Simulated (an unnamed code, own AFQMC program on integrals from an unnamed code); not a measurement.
# NHO (triplet): AFQMC on the coupled-cluster ladder at scale of all distances = 1.488, cc-pVDZ, part 2 of 2

unnamed code, Gaussian basis, and an in-house AFQMC program on its integrals; all values are calculated; cc-pVDZ, frozen cores.

**12. CCSD(T) on ROHF**

in.yaml reads:

```yaml
crystal:
  periodic: [false, false, false]
  atoms:
    - {symbol: N, position_ang: [0.000000, -0.087806, 1.081644]}
    - {symbol: O, position_ang: [0.000000, 0.149311, -0.853219]}
    - {symbol: H, position_ang: [0.000000, -1.149894, -1.487451]}
basis:
  gaussian: {orbitals: cc-pVDZ}
magnetization: {spin_polarized: false, initial_magnetization: 2}
correlation: {method: ccsd_t, electrons: outside_noble_gas, hamiltonian_folder: ham}
```

The run is started by

```console
dft run in.yaml --threads 1 --pin off --events-out ev --progress --plain --max-ram 1382MiB
```

The program printed, shortened:

```text
Functional definition: HF
  name "HF"
  cite "Fock, Z. Phys. 61, 126 (1930) doi:10.1007/BF01340294"
  parent pbe
[...]
313 factors; integrals over basis functions are off by at most 8.6e-4 eV
[...]
mean field -3526.20403193 eV, -129.5856080266 hartree, gradient 2.2e-6 eV, S^2 2.000000; 18 other end points of the search recorded, 0 dependent functions left out
[...]
determinant -3526.20403193 eV, -129.5856080266 hartree, with singles and doubles -3536.58524989 eV, -129.9671107497 hartree
determinant -3525.31795209 eV, -129.5530451931 hartree, with singles and doubles -3533.93545197 eV, -129.8697324724 hartree
determinant -3525.14609892 eV, -129.5467297056 hartree, with singles and doubles -3533.65061408 eV, -129.8592648728 hartree
determinant -3524.91164734 eV, -129.5381137689 hartree, with singles and doubles -3533.19456805 eV, -129.8425054905 hartree
[...]
determinant -3523.75239105 eV, -129.4955118860 hartree, with singles and doubles -3532.31406014 eV, -129.8101474216 hartree
determinant -3523.64264061 eV, -129.4914786318 hartree, with singles and doubles -3532.13666089 eV, -129.8036281196 hartree
determinant -3523.55055848 eV, -129.4880946760 hartree, with singles and doubles -3531.92416169 eV, -129.7958189177 hartree
unrestricted determinant -3529.07269937 eV, -129.6910296103 hartree, S^2 3.2579
2 core orbitals not correlated: weight in the atoms' cores, before any rotation towards them, 1.000 or more for the frozen orbitals, at most 0.000 for the correlated occupied ones
reference -3526.20403193 eV, -129.5856080266 hartree; 7, 5 occupied and 24, 26 virtual orbitals, 313 factors
second order -9.34474273 eV of doubles, -0.12782716 eV of singles
cycle   1  -10.37645564 eV  change    4.8e-3 eV  update   8.5e-3
[...]
cycle  13  -10.40068032 eV  change    1.9e-6 eV  update   1.4e-5
perturbative correction -0.48649101 eV, -0.0178782149 hartree
Total energy: -3537.09120326 eV, -129.9857041933 hartree
```

Wall time 3.4 s (1 thread of Arm Neoverse V2, shared host).

From the report: correlation -10.8872 eV; T1 0.064; largest double amplitude 0.17.

This run also writes the integrals to the folder ham.

**13. CCSDT(Q) on ROHF**

Changes to in.yaml since step 12:

```diff
@@ -9,2 +9,2 @@
 magnetization: {spin_polarized: false, initial_magnetization: 2}
-correlation: {method: ccsd_t, electrons: outside_noble_gas, hamiltonian_folder: ham}
+correlation: {method: ccsdt_q, electrons: outside_noble_gas}
```

Launched as before.

The program printed, shortened:

```text
Functional definition: HF
  name "HF"
  cite "Fock, Z. Phys. 61, 126 (1930) doi:10.1007/BF01340294"
  parent pbe
[...]
552 factors; integrals over basis functions are off by at most 1.7e-7 eV
[...]
mean field -3526.20408855 eV, -129.5856101074 hartree, gradient 2.2e-6 eV, S^2 2.000000; 18 other end points of the search recorded, 0 dependent functions left out
[...]
determinant -3526.20408855 eV, -129.5856101074 hartree, with singles and doubles -3536.58530886 eV, -129.9671129171 hartree
determinant -3525.31803042 eV, -129.5530480716 hartree, with singles and doubles -3533.93549058 eV, -129.8697338914 hartree
determinant -3525.14617553 eV, -129.5467325208 hartree, with singles and doubles -3533.65069432 eV, -129.8592678219 hartree
determinant -3524.91172096 eV, -129.5381164745 hartree, with singles and doubles -3533.19466772 eV, -129.8425091533 hartree
[...]
determinant -3523.75247355 eV, -129.4955149176 hartree, with singles and doubles -3532.31414653 eV, -129.8101505966 hartree
determinant -3523.64271918 eV, -129.4914815191 hartree, with singles and doubles -3532.13674644 eV, -129.8036312636 hartree
determinant -3523.55064817 eV, -129.4880979718 hartree, with singles and doubles -3531.92425796 eV, -129.7958224559 hartree
unrestricted determinant -3529.07276649 eV, -129.6910320772 hartree, S^2 3.2579
2 core orbitals not correlated: weight in the atoms' cores, before any rotation towards them, 1.000 or more for the frozen orbitals, at most 0.000 for the correlated occupied ones
reference -3526.20408855 eV, -129.5856101074 hartree; 7, 5 occupied and 24, 26 virtual orbitals, 552 factors
second order -9.34477131 eV of doubles, -0.12782655 eV of singles
cycle   1  -9.36783697 eV  change    1.1e-1 eV  update   1.5e-1
[...]
cycle  36  -10.93781697 eV  change   -4.6e-7 eV  update   7.2e-7
perturbative correction -0.08289744 eV, -0.0030464246 hartree
Total energy: -3537.22480296 eV, -129.9906138918 hartree
```

Run time: 21 s. Hardware: 1 thread of Arm Neoverse V2, shared host; peak memory 0.37 GiB.

From the report: correlation -11.0207 eV; T1 0.058; largest double amplitude 0.21.

**14. Phaseless AFQMC, CISD trial on ROHF**

It reads the integrals that the CCSD(T) run on this determinant wrote.

The run is started by

```console
afqmc ham --method phaseless --trial cisd --walkers 60 --populations 1 --least-time 40 --time-step 0.005 --steps-per-block 50 --equilibration-blocks 40 --max-blocks 300 --target-error 0.00084 --factor-cut 1e-05 --start spin_pure --seed 9594 --release-times 0.24,0.51,0.99,1.62,2.4 --release-step 0.03 --release-every 4 --taylor-order 6
```

The program printed:

```text
orbitals 31  electrons 7 5  factors 206 of 313
reference energy -129.58560803 Eh
CCSD correlation -0.38221783 Eh in 20 cycles, weight of the determinant in the CISD state 0.7535
energy of the start -129.967824 Eh
 block  time / (1/Eh)  mean weight  energy / Eh
     1     0.250  0.9999  -129.962416
     2     0.500  0.9953  -129.965926
     3     0.750  0.9967  -129.974902
     4     1.000  0.9984  -129.995020
     5     1.250  1.0029  -129.986525
     6     1.500  1.0002  -129.976595
     7     1.750  1.0033  -129.984402
     8     2.000  1.0024  -130.007102
     9     2.250  0.9963  -129.982195
    10     2.500  0.9984  -129.977286
    17     4.250  0.9979  -130.021951
    25     6.250  1.0061  -129.979756
    33     8.250  0.9991  -130.032924
    41    10.250  1.0024  -129.963358
    49    12.250  1.0012  -130.017143
    57    14.250  1.0013  -129.995730
    65    16.250  1.0005  -129.983848
    73    18.250  0.9993  -130.028817
    81    20.250  0.9981  -129.974586
    89    22.250  1.0027  -129.964039
    97    24.250  0.9979  -129.965082
   105    26.250  0.9983  -129.975813
   113    28.250  1.0024  -129.987799
   121    30.250  1.0016  -129.994261
   129    32.250  1.0005  -129.958631
   137    34.250  0.9988  -129.984224
   145    36.250  1.0024  -130.008030
   153    38.250  1.0015  -129.994942
   161    40.250  0.9970  -129.993539
   169    42.250  0.9952  -129.987636
   177    44.250  1.0006  -129.974474
   185    46.250  1.0009  -129.990993
   193    48.250  0.9979  -129.994020
   201    50.250  0.9995  -130.020418
   209    52.250  0.9990  -129.967629
   217    54.250  0.9991  -129.975661
   225    56.250  1.0003  -129.977996
   233    58.250  1.0014  -129.982386
   241    60.250  1.0017  -129.983413
   249    62.250  0.9975  -129.985693
   257    64.250  0.9981  -130.037848
   265    66.250  0.9979  -129.959448
   273    68.250  0.9994  -129.975186
   281    70.250  1.0051  -129.995195
   289    72.250  1.0011  -130.037913
   297    74.250  1.0000  -129.971445
   305    76.250  1.0028  -129.999839
   313    78.250  1.0033  -129.979096
   321    80.250  1.0005  -129.984427
   329    82.250  0.9966  -129.980005
   337    84.250  1.0022  -129.982172
blocks merged  error / Eh  count
     1  0.000931  300
     2  0.001098  150
     4  0.001296  75
     8  0.001464  37
    16  0.001890  18
    32  0.001290  9
released: time / (1/Eh)  energy / Eh  error  mean overlap
  0.24  -129.983897  0.002191  1.0048
  0.51  -129.985787  0.001921  1.0030
  0.99  -129.989575  0.002032  0.9974
  1.62  -129.990863  0.003147  0.9558
  2.40  -129.987811  0.002879  0.9775
energy -129.985436 +/- 0.001890 Eh
```

Energy -3537.0839 ± 0.0514 eV. The run doesn't count as converged. Caveats: constraint bias not in the error; error not settled; error above the target.

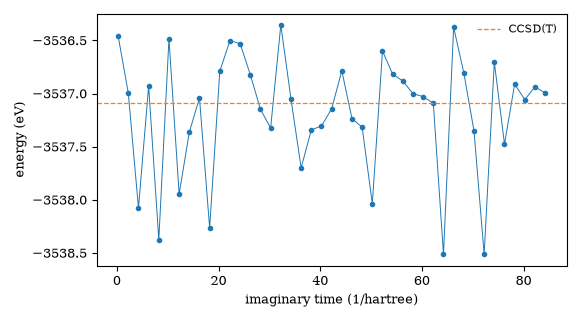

Block energies along the walk.

**15. Phaseless AFQMC, single-determinant trial on ROHF**

It reads the integrals that the CCSD(T) run on this determinant wrote.

The run is started by

```console
afqmc ham --method phaseless --trial hf --walkers 120 --populations 1 --least-time 40 --time-step 0.005 --steps-per-block 20 --equilibration-blocks 160 --max-blocks 600 --target-error 0.00252 --factor-cut 1e-05 --start spin_pure --seed 4161 --taylor-order 6
```

The program printed:

```text
orbitals 31  electrons 7 5  factors 206 of 313
reference energy -129.58560803 Eh
CCSD correlation -0.38221783 Eh in 20 cycles, weight of the determinant in the CISD state 0.7535
energy of the start -129.585616 Eh
 block  time / (1/Eh)  mean weight  energy / Eh
     1     0.100  1.0050  -129.679754
     2     0.200  1.0034  -129.745299
     3     0.300  1.0043  -129.774841
     4     0.400  1.0035  -129.787195
     5     0.500  1.0000  -129.857278
     6     0.600  1.0037  -129.836727
     7     0.700  1.0037  -129.876703
     8     0.800  0.9987  -129.868996
     9     0.900  1.0009  -129.916886
    10     1.000  1.0040  -129.952432
    20     2.000  0.9999  -129.937604
    39     3.900  1.0029  -130.015077
    58     5.800  0.9972  -129.959270
    77     7.700  0.9987  -129.920738
    96     9.600  1.0003  -129.949577
   115    11.500  0.9986  -129.892537
   134    13.400  0.9999  -129.951357
   153    15.300  0.9993  -129.934383
   172    17.200  1.0012  -129.947934
   191    19.100  0.9992  -129.968227
   210    21.000  0.9978  -129.973323
   229    22.900  0.9970  -129.923708
   248    24.800  1.0013  -129.949764
   267    26.700  0.9992  -129.996856
   286    28.600  1.0019  -129.947542
   305    30.500  1.0003  -129.939249
   324    32.400  0.9972  -129.930553
   343    34.300  0.9981  -129.923652
   362    36.200  0.9990  -129.957661
   381    38.100  0.9992  -129.937793
   400    40.000  0.9971  -129.926569
   419    41.900  0.9990  -129.982990
   438    43.800  1.0008  -129.962061
   457    45.700  0.9968  -130.044523
   476    47.600  0.9998  -129.892213
   495    49.500  0.9976  -130.005986
   514    51.400  0.9972  -129.975944
   533    53.300  0.9987  -130.058052
   552    55.200  0.9994  -129.946383
   571    57.100  1.0017  -129.981427
   590    59.000  1.0013  -129.975395
   609    60.900  1.0002  -129.948888
   628    62.800  0.9949  -129.934419
   647    64.700  1.0012  -129.932234
   666    66.600  1.0005  -129.998746
   685    68.500  0.9989  -129.933482
   704    70.400  0.9972  -129.942438
   723    72.300  0.9978  -129.942812
   742    74.200  1.0005  -130.081516
blocks merged  error / Eh  count
     1  0.001818  600
     2  0.002402  300
     4  0.003079  150
     8  0.003794  75
    16  0.004146  37
    32  0.003810  18
    64  0.004793  9
energy -129.968013 +/- 0.004146 Eh
```

Energy -3536.6098 ± 0.1128 eV. Caveats: constraint bias not in the error; error above the target.

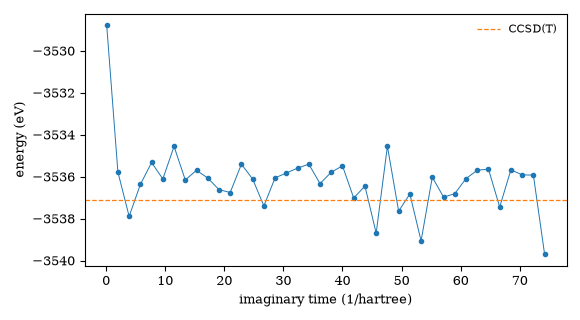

Block energies along the walk.

**16. All levels side by side**

On the UHF determinant, counted from CCSDT(Q) (a yardstick, not exact):

```tsv
level	energy (eV)	from CCSDT(Q) (kJ/mol)	statistical error (kJ/mol)
HF	-3529.0727	+783.1	
MP2	-3534.9707	+214.0	
CCSD	-3536.7190	+45.3	
CCSD(T)	-3536.9687	+21.2	
CCSDT(Q)	-3537.1887	0.0	
Phaseless AFQMC, CISD trial, step 0.005, 60 walkers	-3537.2228	-3.3	3.4
Phaseless AFQMC, single-determinant trial, step 0.005, 120 walkers	-3537.2829	-9.1	6.6
```

On the ROHF determinant, counted from CCSDT(Q) (a yardstick, not exact):

```tsv
level	energy (eV)	from CCSDT(Q) (kJ/mol)	statistical error (kJ/mol)
HF	-3526.2040	+1063.3	
MP2	-3535.6766	+149.4	
CCSD	-3536.6047	+59.8	
CCSD(T)	-3537.0912	+12.9	
CCSDT(Q)	-3537.2248	0.0	
Phaseless AFQMC, single-determinant trial, step 0.005, 120 walkers	-3536.6098	+59.3	10.9
```

The functionals' totals stand on their own zeros and serve differences with other points: PBE -3541.527 eV; r2SCAN -3543.522 eV; PBE0 -3541.110 eV; B3LYP -3545.132 eV; wB97M-V -3543.822 eV; B2PLYP -3541.814 eV.

**17. What came out**

What follows sums up all 2 parts.

| quantity | value |
| --- | --- |
| CCSD(T) on UHF from CCSDT(Q) | +21.2 kJ/mol |
| Phaseless AFQMC, CISD trial on UHF from CCSDT(Q) | -3.3 ± 3.4 kJ/mol |
| Phaseless AFQMC, single-determinant trial on UHF from CCSDT(Q) | -9.1 ± 6.6 kJ/mol |
| CCSD(T) on ROHF from CCSDT(Q) | +12.9 kJ/mol |
| Phaseless AFQMC, single-determinant trial on ROHF from CCSDT(Q) | +59.3 ± 10.9 kJ/mol |

What this shows: On UHF the phaseless walk with the CISD trial lies -3.3 kJ/mol from CCSDT(Q), within three error bars. Error bars are statistical and leave out the constraint, the time step and what remains of the start.
